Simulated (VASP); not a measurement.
# Mesh, vacuum, cutoff and functional for a few sheets of PtS2, part 4 of 5

Aim: find which settings matter for a slab model of a few sheets of PtS2, and what they cost.

VASP 6.6.1, plane waves and PAW; the level of theory is named at each step.

So far, highest filled level below the vacuum (eV): step 2 (the base run) 5.72; step 11 (a lower cutoff, ENCUT 210) 5.73; step 12 (a lower cutoff, ENCUT 280) 5.72; step 13 (another smearing width, SIGMA 0.02) 5.72; step 14 (another smearing width, SIGMA 0.4) 5.73.

### 15. Another level, functional LDA, disp none

This step: LDA; plane waves and PAW (S, Pt) (VASP 6.6.1).

Beside the numerical settings stands the choice of exchange and correlation.

INCAR

```
SYSTEM = PtS2
PREC = Normal
ENCUT = 350
EDIFF = 1E-06
NELM = 120
ISMEAR = 0
SIGMA = 0.05
LREAL = .FALSE.
ALGO = Normal
GGA = CA
NBANDS = 28
LORBIT = 11
LWAVE = .FALSE.
LCHARG = .FALSE.
KPAR = 4
IDIPOL = 3
LDIPOL = .TRUE.
DIPOL = 0.5 0.5 0.5
LVHAR = .TRUE.
LVACPOTAV = .TRUE.
```

POSCAR

```
PtS2
1.0
    3.5432000000      0.0000000000      0.0000000000
   -1.7716000000      3.0685012110      0.0000000000
    0.0000000000      0.0000000000     22.3264152000
S Pt
4 2
Direct
    0.3333333330      0.6666666670      0.6640750460
    0.6666666670      0.3333333330      0.5616127750
    0.3333333330      0.6666666670      0.4383872250
    0.6666666670      0.3333333330      0.3359249540
    0.0000000000      0.0000000000      0.6128439110
    0.0000000000      0.0000000000      0.3871560890
```

KPOINTS

```
Automatic mesh
0
Gamma
9 9 1
0 0 0
```

Potentials, in the order of the species: S and Pt (PBE family, release 64).

The run is started by

```bash
> mpirun -np 4 vasp_std
```

What it wrote:

```text
[banner, memory and clock lines left out]
running    4 mpi-ranks, on    1 nodes
 distrk:  each k-point on    1 cores,    4 groups
 distr:  one band on    1 cores,    1 groups

 POSCAR found type information on POSCAR S Pt
 POSCAR found :  2 types and       6 ions
|                                                                             |
|               ----> ADVICE to this user running VASP <----                  |
|                                                                             |
|     You enforced a specific xc type in the INCAR file but a different       |
|     [... a line on the potential file left out ...]
|     I HOPE YOU KNOW WHAT YOU ARE DOING!                                     |
|                                                                             |

 LDA part: xc-table for (Slater(with rela. corr.)+CA(PZ))
 , standard interpolation
 POSCAR, INCAR and KPOINTS ok, starting setup
 FFT: planning ... GRIDC
 FFT: planning ... GRID_SOFT
 FFT: planning ... GRID
 WAVECAR not read
 entering main loop
       N       E                     dE             d eps       ncg     rms          rms(c)
DAV:   1     0.280692694915E+03    0.28069E+03   -0.14915E+04   672   0.945E+02
DAV:   2    -0.119223799428E+02   -0.29262E+03   -0.28396E+03   920   0.224E+02
DAV:   3    -0.385102420087E+02   -0.26588E+02   -0.25827E+02   828   0.744E+01
DAV:   4    -0.393152087243E+02   -0.80497E+00   -0.80158E+00   884   0.139E+01
DAV:   5    -0.393366891687E+02   -0.21480E-01   -0.21368E-01   860   0.221E+00    0.286E+01
DAV:   6    -0.366408506158E+02    0.26958E+01   -0.16990E+01   736   0.323E+01    0.175E+01
DAV:   7    -0.362998643974E+02    0.34099E+00   -0.41721E+00   724   0.173E+01    0.636E+00
DAV:   8    -0.361725131492E+02    0.12735E+00   -0.30704E-01   760   0.420E+00    0.192E+00
DAV:   9    -0.361509440972E+02    0.21569E-01   -0.89079E-02   776   0.236E+00    0.485E-01
DAV:  10    -0.361517191502E+02   -0.77505E-03   -0.81318E-03   820   0.511E-01    0.603E-01
DAV:  11    -0.361525871353E+02   -0.86799E-03   -0.22918E-03   788   0.317E-01    0.867E-01
DAV:  12    -0.361617199640E+02   -0.91328E-02   -0.19422E-02   756   0.591E-01    0.221E+00
DAV:  13    -0.361691671828E+02   -0.74472E-02   -0.50349E-03   852   0.310E-01    0.310E+00
DAV:  14    -0.361640097764E+02    0.51574E-02   -0.17675E-03   736   0.170E-01    0.260E+00
DAV:  15    -0.361551736722E+02    0.88361E-02   -0.10870E-01   744   0.133E+00    0.149E+00
DAV:  16    -0.361533639491E+02    0.18097E-02   -0.31501E-03   732   0.276E-01    0.106E+00
DAV:  17    -0.361517942722E+02    0.15697E-02   -0.37637E-03   740   0.256E-01    0.236E-01
DAV:  18    -0.361517274152E+02    0.66857E-04   -0.62413E-04   860   0.106E-01    0.375E-02
DAV:  19    -0.361517340484E+02   -0.66332E-05   -0.33529E-05   732   0.271E-02    0.128E-02
DAV:  20    -0.361517474980E+02   -0.13450E-04   -0.14568E-05   776   0.163E-02    0.329E-02
DAV:  21    -0.361517517623E+02   -0.42642E-05   -0.23560E-06   544   0.663E-03    0.183E-02
DAV:  22    -0.361517586882E+02   -0.69260E-05   -0.44636E-06   648   0.766E-03    0.716E-04
DAV:  23    -0.361517598892E+02   -0.12009E-05   -0.32841E-07   516   0.243E-03    0.290E-03
DAV:  24    -0.361517600490E+02   -0.15984E-06   -0.24211E-08   440   0.858E-04
 [... a notice as in an earlier step ...]

   1 F= -.36151760E+02 E0= -.36151760E+02  d E =-.155966E-10
```

The job ended after 15 s (4 MPI ranks of Intel Xeon Platinum 8259CL at 2.50GHz (Skylake/Cascade Lake), shared host; peak memory 0.67 GiB; 57 s of CPU time).

OUTCAR, selected parts (step 15):

```text
   NELECT =      44.0000    total number of electrons

 E-fermi :  -0.1509

 k-point     1 :       0.0000    0.0000    0.0000
  band No.  band energies     occupation
    ...
     18      -1.4641      2.00000
     19      -1.4641      2.00000
     20      -1.3672      2.00000
     21      -1.3672      2.00000
     22      -0.7372      2.00000
     23       2.3784      0.00000
     24       2.3784      0.00000
     25       2.6192      0.00000
     26       2.6193      0.00000
     27       4.4292      0.00000
    ...

  Total        2.5484335      2.5484335      2.9788292      0.0000000      0.0000000      0.0000000
  in kB       16.8206555     16.8206555     19.6614355      0.0000000      0.0000000      0.0000000
  external PRESSURE =      17.7675822 kB  Pullay stress =       0.0000000 kB

 POSITION                                       TOTAL-FORCE (eV/Angst)
 -----------------------------------------------------------------------------------
     -0.00000      2.04567     14.82642        -0.000000     -0.000000      0.847320
      1.77160      1.02283     12.53880        -0.000000      0.000000     -0.822043
     -0.00000      2.04567      9.78762         0.000000     -0.000000      0.822043
      1.77160      1.02283      7.50000         0.000000      0.000000     -0.847320
      0.00000      0.00000     13.68261         0.000000      0.000000     -0.157626
      0.00000      0.00000      8.64381        -0.000000      0.000000      0.157626
 -----------------------------------------------------------------------------------
    total drift:                                0.000000      0.000000      0.000000

  FREE ENERGIE OF THE ION-ELECTRON SYSTEM (eV)
  ---------------------------------------------------
  free  energy   TOTEN  =       -36.1517600490 eV

  energy  without entropy=      -36.1517600490  energy(sigma->0) =      -36.15176005

 vacuum level on the upper side and lower side of the slab         5.559         5.559

[... 9 parts as in an earlier step ...]

[... 9 further parts left out ...]
```

The PAW data sets were made with PBE, though LDA sets exist; this is a small mismatch.

Numbers from this step:

* electronic cycles: 24
* free energy (TOTEN): -36.15 eV
* Fermi energy: -0.1509 eV
* vacuum levels: 5.559, 5.559 eV
* ionisation potentials of the upper and lower face: 5.926, 5.926 eV
* electron affinities of the upper and lower face: 4.792, 4.792 eV
* highest filled level below the vacuum: 5.926 eV
* gap on the k-mesh: 1.134 eV
* least direct gap on the k-mesh: 1.394 eV

Force by atom:

```
atom  x (eV/Å)  y (eV/Å)  z (eV/Å)   size
  S1     0.000     0.000     0.847  0.847
  S2     0.000     0.000    -0.822  0.822
  S3     0.000     0.000     0.822  0.822
  S4     0.000     0.000    -0.847  0.847
 Pt5     0.000     0.000    -0.158  0.158
 Pt6     0.000     0.000     0.158  0.158
```

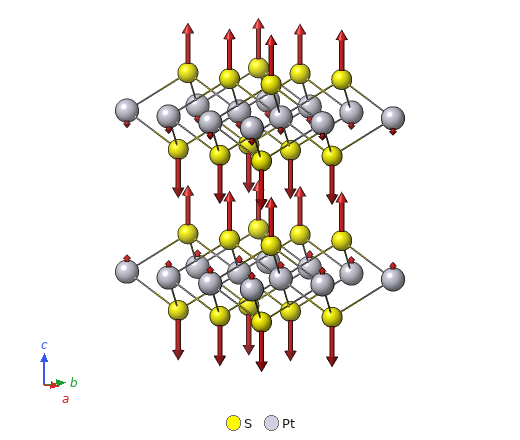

Force as arrows, the longest 0.847 eV/Å. 3×2×1 cells are drawn. Some periodic images of atoms are drawn too.

Against the base run its depth below the vacuum changes by +0.20 eV.

### 16. Another level, functional PBEsol, disp none

This step: PBEsol; plane waves and PAW (S, Pt) (VASP 6.6.1).

Edit INCAR of step 15 so:

```diff
@@ -9,3 +9,3 @@
 ALGO = Normal
-GGA = CA
+GGA = PS
 NBANDS = 28
```

POSCAR is that of step 15.

KPOINTS is that of step 15.

The run is started by

```bash
> mpirun -np 4 vasp_std
```

What it wrote:

```text
[banner, memory and clock lines left out]
running    4 mpi-ranks, on    1 nodes
[...]
[... a notice as in an earlier step ...]

 LDA part: xc-table for (Slater+PW92), standard interpolation
 POSCAR, INCAR and KPOINTS ok, starting setup
[...]
entering main loop
       N       E                     dE             d eps       ncg     rms          rms(c)
DAV:   1     0.282440327221E+03    0.28244E+03   -0.14919E+04   672   0.945E+02
DAV:   2    -0.981087350112E+01   -0.29225E+03   -0.28352E+03   928   0.224E+02
DAV:   3    -0.357873634646E+02   -0.25976E+02   -0.25202E+02   800   0.737E+01
DAV:   4    -0.366048125838E+02   -0.81745E+00   -0.81444E+00   896   0.138E+01
[...]
DAV:  20    -0.337785399180E+02    0.50568E-05   -0.73831E-06   748   0.111E-02    0.373E-02
DAV:  21    -0.337785382623E+02    0.16557E-05   -0.55760E-06   764   0.957E-03    0.447E-03
DAV:  22    -0.337785383239E+02   -0.61618E-07   -0.26568E-07   408   0.259E-03
 [... a notice as in an earlier step ...]

   1 F= -.33778538E+02 E0= -.33778538E+02  d E =-.491653E-17
```

Wall time 15 s (4 MPI ranks); peak memory 0.74 GiB; 59 s of CPU time.

Parts of OUTCAR (step 16):

```text
  Total        3.7908945      3.7908945      3.8820700      0.0000000     -0.0000000      0.0000000
  in kB       25.0213836     25.0213836     25.6231773      0.0000000     -0.0000000      0.0000000
  external PRESSURE =      25.2219815 kB  Pullay stress =       0.0000000 kB

 POSITION                                       TOTAL-FORCE (eV/Angst)
 -----------------------------------------------------------------------------------
     -0.00000      2.04567     14.82642        -0.000000      0.000000      0.977230
      1.77160      1.02283     12.53880        -0.000000     -0.000000     -0.866173
     -0.00000      2.04567      9.78762         0.000000      0.000000      0.866173
      1.77160      1.02283      7.50000         0.000000     -0.000000     -0.977230
      0.00000      0.00000     13.68261        -0.000000      0.000000     -0.142741
      0.00000      0.00000      8.64381        -0.000000      0.000000      0.142741
 -----------------------------------------------------------------------------------
    total drift:                                0.000000      0.000000      0.000000

  FREE ENERGIE OF THE ION-ELECTRON SYSTEM (eV)
  ---------------------------------------------------
  free  energy   TOTEN  =       -33.7785383239 eV

  energy  without entropy=      -33.7785383239  energy(sigma->0) =      -33.77853832

[... 2 parts as in an earlier step ...]

[... 1 further part left out ...]
[key lines of the parts left out:]
E-fermi :   0.0810
```

The PAW data sets were made with PBE, which is usual practice but a small mismatch for other functionals.

Against the base run its depth below the vacuum changes by +0.01 eV.

### 17. Another level, functional RPBE, disp none

This step: RPBE; plane waves and PAW (S, Pt) (VASP 6.6.1).

Edit INCAR of step 16 so:

```diff
@@ -9,3 +9,3 @@
 ALGO = Normal
-GGA = PS
+GGA = RP
 NBANDS = 28
```

POSCAR is that of step 16.

KPOINTS is that of step 16.

The run is started by

```bash
> mpirun -np 4 vasp_std
```

What it wrote:

```text
[... set-up lines as in an earlier step ...]
 entering main loop
       N       E                     dE             d eps       ncg     rms          rms(c)
DAV:   1     0.287406762856E+03    0.28741E+03   -0.14916E+04   672   0.945E+02
DAV:   2    -0.422771174809E+01   -0.29163E+03   -0.28249E+03   932   0.223E+02
DAV:   3    -0.298239398575E+02   -0.25596E+02   -0.24788E+02   788   0.730E+01
DAV:   4    -0.306319955810E+02   -0.80806E+00   -0.80526E+00   896   0.138E+01
[...]
DAV:  21    -0.279458609441E+02    0.12599E-04   -0.18595E-05   784   0.179E-02    0.384E-02
DAV:  22    -0.279458580279E+02    0.29162E-05   -0.55183E-06   740   0.996E-03    0.922E-03
DAV:  23    -0.279458577085E+02    0.31942E-06   -0.41117E-07   424   0.309E-03
 [... a notice as in an earlier step ...]

   1 F= -.27945858E+02 E0= -.27945858E+02  d E =-.228036E-14
```

Run time: 16 s. Hardware: 4 MPI ranks; peak memory 0.74 GiB; 60 s of CPU time.

Parts of OUTCAR (step 17):

```text
  Total        9.0899643      9.0899643      7.6716963      0.0000000     -0.0000000      0.0000000
  in kB       59.9973123     59.9973123     50.6361904      0.0000000     -0.0000000      0.0000000
  external PRESSURE =      56.8769383 kB  Pullay stress =       0.0000000 kB

 POSITION                                       TOTAL-FORCE (eV/Angst)
 -----------------------------------------------------------------------------------
     -0.00000      2.04567     14.82642        -0.000000      0.000000      1.589129
      1.77160      1.02283     12.53880        -0.000000      0.000000     -1.208241
     -0.00000      2.04567      9.78762         0.000000      0.000000      1.208241
      1.77160      1.02283      7.50000         0.000000      0.000000     -1.589129
      0.00000      0.00000     13.68261        -0.000000      0.000000     -0.090606
      0.00000      0.00000      8.64381        -0.000000      0.000000      0.090606
 -----------------------------------------------------------------------------------
    total drift:                                0.000000      0.000000      0.000000

  FREE ENERGIE OF THE ION-ELECTRON SYSTEM (eV)
  ---------------------------------------------------
  free  energy   TOTEN  =       -27.9458577085 eV

  energy  without entropy=      -27.9458577085  energy(sigma->0) =      -27.94585771

[... 2 parts as in an earlier step ...]

[... 1 further part left out ...]
[key lines of the parts left out:]
E-fermi :   0.1606
```

Against the base run its depth below the vacuum changes by -0.07 eV.

### 18. Another level, functional optB88-vdW, disp nonlocal

This step: optB88-vdW; plane waves and PAW (S, Pt) (VASP 6.6.1).

Edit INCAR of step 17 so:

```diff
@@ -9,3 +9,8 @@
 ALGO = Normal
-GGA = RP
+GGA = BO
+AGGAC = 0
+LUSE_VDW = .TRUE.
+PARAM1 = 0.1833333333
+PARAM2 = 0.22
+LASPH = .TRUE.
 NBANDS = 28
```

POSCAR is that of step 17.

KPOINTS is that of step 17.

The run is started by

```bash
> mpirun -np 4 vasp_std
```

What it wrote:

```text
[banner, memory and clock lines left out]
running    4 mpi-ranks, on    1 nodes
[...]
|                                                                             |
|               ----> ADVICE to this user running VASP <----                  |
|                                                                             |
|     You have switched on vdW-DFT.                                           |
|     This routine was written and supplied by Jiri Klimes. We recommend      |
|     that you carefully read and cite the following publications:            |
|       J. Klimes, D.R. Bowler, A. Michelides                                 |
|          J. Phys.: Cond Matt. 22 022201 (2010)                              |
|       J. Klimes, D.R. Bowler, A. Michelides                                 |
|          Phys. Rev. B. 83, 195131 (2011)                                    |
|     and references therein.                                                 |
|                                                                             |

 [... a notice as in an earlier step ...]

 LDA part: xc-table for (Slater+PW92), standard interpolation
 POSCAR, INCAR and KPOINTS ok, starting setup
[...]
entering main loop
       N       E                     dE             d eps       ncg     rms          rms(c)
DAV:   1     0.294174709942E+03    0.29417E+03   -0.14853E+04   672   0.945E+02
DAV:   2     0.592440970314E+01   -0.28825E+03   -0.27805E+03   908   0.221E+02
DAV:   3    -0.207546613255E+02   -0.26679E+02   -0.25883E+02   804   0.742E+01
DAV:   4    -0.215870692717E+02   -0.83241E+00   -0.82869E+00   896   0.141E+01
[...]
DAV:  28    -0.188023932295E+02    0.44421E-05   -0.19179E-06   480   0.118E-02    0.718E-04
DAV:  29    -0.188023960952E+02   -0.28657E-05   -0.23121E-06   488   0.112E-02    0.570E-04
DAV:  30    -0.188023969081E+02   -0.81285E-06   -0.14781E-06   480   0.810E-03
 [... a notice as in an earlier step ...]

   1 F= -.18802397E+02 E0= -.18802397E+02  d E =-.259960E-13
```

Wall time 2 min (4 MPI ranks); peak memory 1.5 GiB; 8 min of CPU time.

Parts of OUTCAR (step 18):

```text
  Total        8.3458258      8.3458258      7.3948345      0.0000000      0.0000000     -0.0000000
  in kB       55.0857079     55.0857079     48.8087942      0.0000000      0.0000000     -0.0000000
  external PRESSURE =      52.9934034 kB  Pullay stress =       0.0000000 kB

 POSITION                                       TOTAL-FORCE (eV/Angst)
 -----------------------------------------------------------------------------------
     -0.00000      2.04567     14.82642        -0.000000      0.000000      1.743716
      1.77160      1.02283     12.53880         0.000000      0.000000     -1.593836
     -0.00000      2.04567      9.78762        -0.000000     -0.000000      1.593836
      1.77160      1.02283      7.50000        -0.000000      0.000000     -1.743716
      0.00000      0.00000     13.68261         0.000000     -0.000000     -0.171861
      0.00000      0.00000      8.64381        -0.000000      0.000000      0.171861
 -----------------------------------------------------------------------------------
    total drift:                               -0.000000      0.000000      0.000000

  FREE ENERGIE OF THE ION-ELECTRON SYSTEM (eV)
  ---------------------------------------------------
  free  energy   TOTEN  =       -18.8023969081 eV

  energy  without entropy=      -18.8023969081  energy(sigma->0) =      -18.80239691

[... 2 parts as in an earlier step ...]

[... 1 further part left out ...]
[key lines of the parts left out:]
E-fermi :  -0.1262
```

Against the base run its depth below the vacuum changes by +0.26 eV.

### 19. Another level, functional r2SCAN, disp none

This step: r2SCAN; plane waves and PAW (S, Pt) (VASP 6.6.1).

Edit INCAR of step 18 so:

```diff
@@ -9,7 +9,3 @@
 ALGO = Normal
-GGA = BO
-AGGAC = 0
-LUSE_VDW = .TRUE.
-PARAM1 = 0.1833333333
-PARAM2 = 0.22
+METAGGA = R2SCAN
 LASPH = .TRUE.
```

POSCAR is that of step 18.

KPOINTS is that of step 18.

The run is started by

```bash
> mpirun -np 4 vasp_std
```

What it wrote:

```text
[banner, memory and clock lines left out]
running    4 mpi-ranks, on    1 nodes
[...]
[... a notice as in an earlier step ...]

 LDA part: xc-table for (None), standard interpolation
 POSCAR, INCAR and KPOINTS ok, starting setup
[...]
entering main loop
       N       E                     dE             d eps       ncg     rms          rms(c)
DAV:   1     0.171621845700E+03    0.17162E+03   -0.15133E+04   672   0.954E+02
DAV:   2    -0.124662598748E+03   -0.29628E+03   -0.28762E+03   916   0.228E+02
DAV:   3    -0.150672839375E+03   -0.26010E+02   -0.25191E+02   804   0.743E+01
DAV:   4    -0.151459202658E+03   -0.78636E+00   -0.78250E+00   892   0.137E+01
[...]
DAV:  17    -0.137440614459E+03   -0.14788E-04   -0.67850E-06   788   0.161E-02    0.496E-02
DAV:  18    -0.137440630251E+03   -0.15793E-04   -0.17654E-05   848   0.223E-02    0.873E-03
DAV:  19    -0.137440629982E+03    0.26916E-06   -0.79952E-07   484   0.740E-03
 [... a notice as in an earlier step ...]

   1 F= -.13744063E+03 E0= -.13744063E+03  d E =-.256047E-16
```

Elapsed: 40 s, on 4 MPI ranks; peak memory 0.75 GiB; 2.6 min of CPU time.

From OUTCAR (step 19):

```text
  Total        5.6134795      5.6134795      6.0949557      0.0000000      0.0000000      0.0000000
  in kB       37.0511559     37.0511559     40.2290869      0.0000000      0.0000000      0.0000000
  external PRESSURE =      38.1104662 kB  Pullay stress =       0.0000000 kB

 POSITION                                       TOTAL-FORCE (eV/Angst)
 -----------------------------------------------------------------------------------
     -0.00000      2.04567     14.82642         0.000000     -0.000000      1.388526
      1.77160      1.02283     12.53880         0.000000      0.000000     -1.158490
     -0.00000      2.04567      9.78762         0.000000      0.000000      1.158490
      1.77160      1.02283      7.50000        -0.000000      0.000000     -1.388526
      0.00000      0.00000     13.68261         0.000000     -0.000000     -0.142755
      0.00000      0.00000      8.64381         0.000000      0.000000      0.142755
 -----------------------------------------------------------------------------------
    total drift:                                0.000000      0.000000      0.000000

  FREE ENERGIE OF THE ION-ELECTRON SYSTEM (eV)
  ---------------------------------------------------
  free  energy   TOTEN  =      -137.4406299822 eV

  energy  without entropy=     -137.4406299822  energy(sigma->0) =     -137.44062998

[... 2 parts as in an earlier step ...]

[... 1 further part left out ...]
[key lines of the parts left out:]
E-fermi :  -0.1235
```

Against the base run its depth below the vacuum changes by +0.24 eV.

[end of part 4 of 5]

[Lines on the potential files, build, host, timing and source positions are cut from VASP's logs without a mark.]

[Logs are printed without paths, hosts, clocks, repeated set-up lines and the standing remarks that a program may print on its own settings, such as how far it seeks lower states.]

[Hosts, paths, dates, database ids (printed as entryN), source tags and the programs' standing remarks are cut or masked in the printed files.]

[Runs that stopped without an error message from VASP are left out.]

[In band tables of VASP the shares of atoms and orbitals are scaled to a sum of 1 inside the atoms' spheres.]
